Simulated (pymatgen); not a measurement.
# Fe₃Se₄: X-ray powder diffraction

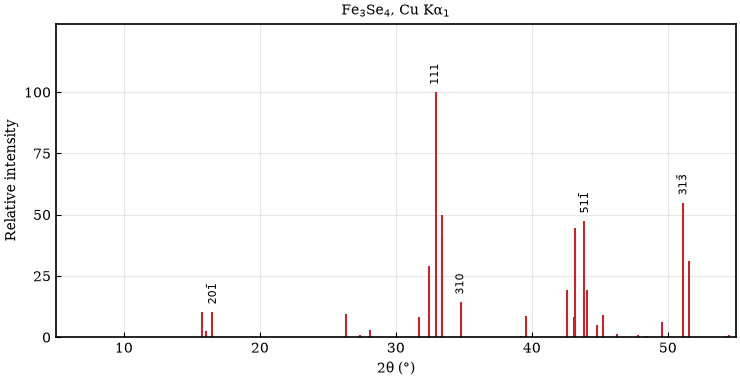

Fe₃Se₄, monoclinic, space group C2/m (No. 12), a = 12.704 Å, b = 3.541 Å, c = 6.208 Å and β = 117.4°. What is shown is a simulation from the crystal structure: Cu Kα₁ radiation (1.5406 Å), from 5° to 55°, kinematic theory, a B factor of 0.3 Å². Lines under 0.5 % of the strongest are left out.

(111) dominates at 2θ = 32.93° (d = 2.718 Å). The next strongest, (313̄) at 51.10°, reaches 55 % of it. The first line, (200) at 15.71°, comes from the widest-spaced planes that reflect noticeably, 5.638 Å apart. h + k is even for every line, because the cell is C-centred. (402̄) and (311̄) lie only 0.004° apart near 33.4°, so a laboratory diffractometer would show them as one peak.

The run (pymatgen, X-ray powder pattern, Fe3Se4) took 1.1 s on 1 thread of Arm Neoverse V2, shared host.
